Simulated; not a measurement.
# Single-point calculation, with input and output: MgO

The run: single-point calculation of MgO (2 atoms in the cell). Method and program: DFT PBE, scalar-relativistic, plane waves, PAW, no spin polarisation.

The structure derives from a Materials Project entry. It belongs to a series of runs on one base structure; here: band edges sought over the zone. Figures and captions count atoms from 1; the log counts them from 0 in places.

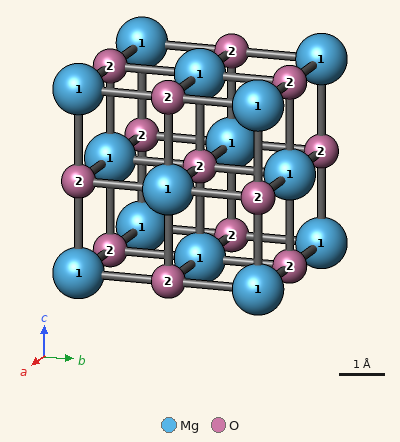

Figure 1. The structure as given in the input (ball-and-stick view of the cell 4 times as large as that of the calculation, set on its symmetry axes, seen slightly off an axis; atoms are numbered from 1 in the order of the input). Near neighbours in the crystal (not all of them lie inside the picture): Mg has 6 O at 2.13 Å; O has 6 Mg at 2.13 Å.

## Key numbers

- outcome: converged
- space group (tolerance 0.01 Å): Fm-3m (225)
- electrons treated: 16
- free energy: −2494.1390 eV
- Fermi energy: 10.007 eV
- gap on the k-point mesh: 4.46 eV
- gap on the band path: 4.46 eV
- pressure: 0.03 GPa
- largest force (length of the vector): under 0.001 eV/Å
- hardware: 8 threads of AMD EPYC (Zen 5), 64 GiB of memory available, shared host
- peak memory: 0.34 GiB

## The input
```yaml
crystal:
  lattice:
    - [0.0, 2.1267948325, 2.1267948325]
    - [2.1267948325, 0.0, 2.1267948325]
    - [2.1267948325, 2.1267948325, 0.0]
  atoms:
    - { symbol: Mg, position: [0.0, 0.0, 0.0] }
    - { symbol: O, position: [0.5, 0.5, 0.5] }
basis:
  ecutwfc: 420
  xc_grid: 2
kpoints:
  mp_grid: { grid: [10, 10, 10] }
  band_path: { path: [VBM, CBM], npoints: 2 }
hamiltonian:
  xc: pbe
scf:
  occupations: { method: gaussian, width: 0.01 }
output:
  forces: true
  stress: true
  eigenvalues: true
```

Run as:
```bash
dft run input.yaml --threads 8 --pin off --max-ram 20480MiB --backend cpu --events-out ev --progress --plain --runs-dir out
```

## Output
```
Engine: dft, x86_64-unknown-linux-gnu
Pseudopotentials: kind: paw
Pseudopotential: Mg, paw, valence charge 10, recommended cutoff 420 eV (normal), Mg.paw
Pseudopotential: O, paw, valence charge 6, recommended cutoff 420 eV (normal), O.paw
Functional definition: PBE
  parameter kappa = 0.804
  parameter beta = 0.06672455060314922
  exchange = pbe_x(kappa = kappa, mu = beta*pi^2/3)
  correlation = pbe_c(beta = beta)
Crystal: 2 atoms, lattice volume = 19.240 Å³
Basis set: ecut = 420 eV, 339 PW (Γ), exchange–correlation on 48×48×48 points (8 copies of the dense FFT grid, shifted against one another)
Bands: 12, of which v1, the nominal top of the filled ones, is band 8 counted from 1 (7 counted from 0)
Symmetry: 48 space group operations
Space group: Fm-3m (ITA 225), of the structure as read, at distance tolerance 2.7e-5 Å
k-points: 47 of 1000
Non-local potential: Mg, projectors of the file, l = 0: 3, l = 1: 2, l = 2: 1
Non-local potential: O, projectors of the file, l = 0: 2, l = 1: 2, l = 2: 1
PAW form: soft (Blöchl's): semilocal exchange-correlation on the pseudo side does not see the compensation charge
PAW one-centre angular grid: Mg, 110 points (default); XC on 64 Gauss nodes
PAW one-centre angular grid: O, 110 points (default); XC on 64 Gauss nodes
Initial density: superposition of atomic densities (neutral atoms: chi_scale 0, normalization atom), corrected by the library's trained network
Initial wavefunctions: pseudopotential atomic-orbital guess
Functional: x = pbe(κ = 0.804, μ = 0.2195149727645171), c = pbe(β = 0.06672455060314922)
SCF iter   1: F=—  HF=-2494.138395 eV  |F-HF|=—  |Δ(HF+E_count)|=         —  Δρ=6.77e-4  dr2=3.75e-5  ethr=1.77e-3  ⟨swp⟩=6.0  Hψ=3341  notcnv=0
preconditioner: auto → none  [insulator: Δε(μ)=4.463 eV  Ē_g=18.205 eV  σ=0.010 eV  W_gap=1.00  n_scr=8 (ndim 8)  ℏωp=23.9 eV  f_vac=0.000  D(μ)=0.00/eV (n_scr^D=0)  ε∞_Penn≈2.7]
SCF iter   2: F=—  HF=-2494.138930 eV  |F-HF|=—  |Δ(HF+E_count)|=   5.35e-4  Δρ=3.48e-4  dr2=8.88e-6  ethr=2.35e-7  ⟨swp⟩=2.9  Hψ=1586  notcnv=0
SCF iter   3: F=—  HF=-2494.138952 eV  |F-HF|=—  |Δ(HF+E_count)|=   2.20e-5  Δρ=1.88e-4  dr2=1.81e-6  ethr=5.55e-8  ⟨swp⟩=2.0  Hψ=694  notcnv=0
SCF iter   4: F=—  HF=-2494.138969 eV  |F-HF|=—  |Δ(HF+E_count)|=   1.67e-5  Δρ=3.20e-5  dr2=1.19e-7  ethr=1.13e-8  ⟨swp⟩=2.0  Hψ=752  notcnv=0
iter 5 did not close the SCF: its close was put off for the readings that it lacked (scf_convergence_deferred on its scf_iter line)
SCF iter   5: F=-2494.138969 eV  HF=-2494.138969 eV  |F-HF|=1.23e-8  |Δ(HF+E_count)|=   1.96e-8  Δρ=1.02e-5  dr2=1.43e-8  ethr=7.45e-10  ⟨swp⟩=2.0  Hψ=649  notcnv=0
SCF iter   6: F=-2494.138969 eV  HF=-2494.138969 eV  |F-HF|=3.18e-9  |Δ(HF+E_count)|=   3.06e-9  Δρ=4.89e-6  dr2=3.60e-9  ethr=8.96e-11  ⟨swp⟩=2.0  Hψ=1691  notcnv=0
SCF 1 converged in 6 iterations: F = -2494.138969 eV  dr2 = 3.60e-9
  greatest PAW one-centre occupation: 1.000 electrons in one spin orbital (limit 2), on the Mg atom at site 0 (counted from 0), in its partial waves of l = 0
NSCF: frozen V_eff on 16 k-points
NSCF: frozen V_eff on 14 k-points
NSCF: frozen V_eff on 2 k-points
NSCF: frozen V_eff on 2 k-points
NSCF: frozen V_eff on 2 k-points
NSCF: frozen V_eff on 2 k-points
NSCF: frozen V_eff on 2 k-points
NSCF: frozen V_eff on 3 k-points
SCF converged after 6 iterations
Free energy (F): -2494.138969 eV
Harris-Foulkes:  -2494.138969 eV  (|F-HF|=3.18e-9)
Internal energy: -2494.138969 eV  (E = F + TS)
E sigma→0 (E₀):  -2494.138969 eV
Fermi energy:    10.006550 eV
--- Per-component energies (eV) ---
  E_band       = -298.629202
  E_kinetic    = 255.007900
  E_local      = -1620.900979  (includes V_loc(G=0)·N_el)
  E_nonlocal   = 142.756166
  E_hartree    = 560.942246
  E_xc         = -105.024117
  E_vxc        = -134.568024  (∫ρ·V_xc dr)
  E_paw        = -450.144012  (= ΣΔE_a)
  E_vpaw       = -62.810201  (= ΣTr[D̂ρ^β])
  E_aug_tail   = 0.002471  (compensation charges beyond the density's cutoff)
  E_ewald      = -1276.778644
  E_smearing   = -0.000000  (= −TS)
  E_closure    = 0.000000  (closes the sum)
  Σ components = -2494.138969   (vs F -2494.138969, Δ=0.00e0)
--- Forces (eV/Å), atoms counted from 1 ---
  atom   1  Mg    -0.00000000     0.00000000    -0.00000000
  atom   2  O      0.00000000     0.00000000     0.00000000
  max |Σ_I F_I| component: 1.73e-29 eV/Å
--- Stress (GPa, compression-positive) ---
        0.025024      -0.000000      -0.000000
        0.000000       0.025024      -0.000000
        0.000000      -0.000000       0.025024
  P = ⅓ Tr σ = 0.0250 GPa (0.250 kbar)
--- Band table (eV; the first three rows and the last of 47) ---
  k-point 0: bands = ["-64.6263", "-31.3508", "-31.3508", "-31.3508", "-9.3304", "7.7755", "7.7755", "7.7755", "12.2376", "23.4267", "23.4267", "23.4267"]
  k-point 1: bands = ["-64.6256", "-31.3582", "-31.3515", "-31.3515", "-9.2270", "7.1301", "7.7109", "7.7109", "12.8681", "22.1804", "23.6544", "23.6544"]
  k-point 2: bands = ["-64.6237", "-31.3774", "-31.3535", "-31.3535", "-8.9437", "5.8420", "7.5492", "7.5492", "14.0668", "20.6587", "24.1015", "24.1015"]
  k-point 46: bands = ["-64.6164", "-31.4022", "-31.3900", "-31.3780", "-7.8230", "4.5627", "5.3428", "6.1003", "18.6408", "19.2869", "19.7345", "23.3293"]
```

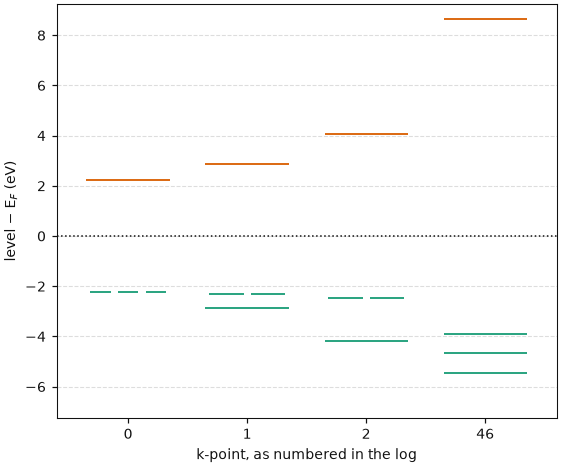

Figure 2. Kohn–Sham levels near the Fermi level (dotted) at the few k-points that the log prints; levels within 0.02 eV of each other stand side by side. Among these points the highest filled and lowest empty levels are 4.46 eV apart, which is the gap on the mesh.

The run behind this (2 atoms in its input) took 0.3 s on 8 threads of AMD EPYC 9R45 (Zen 5). The machine was shared with other jobs. The program was a development build.
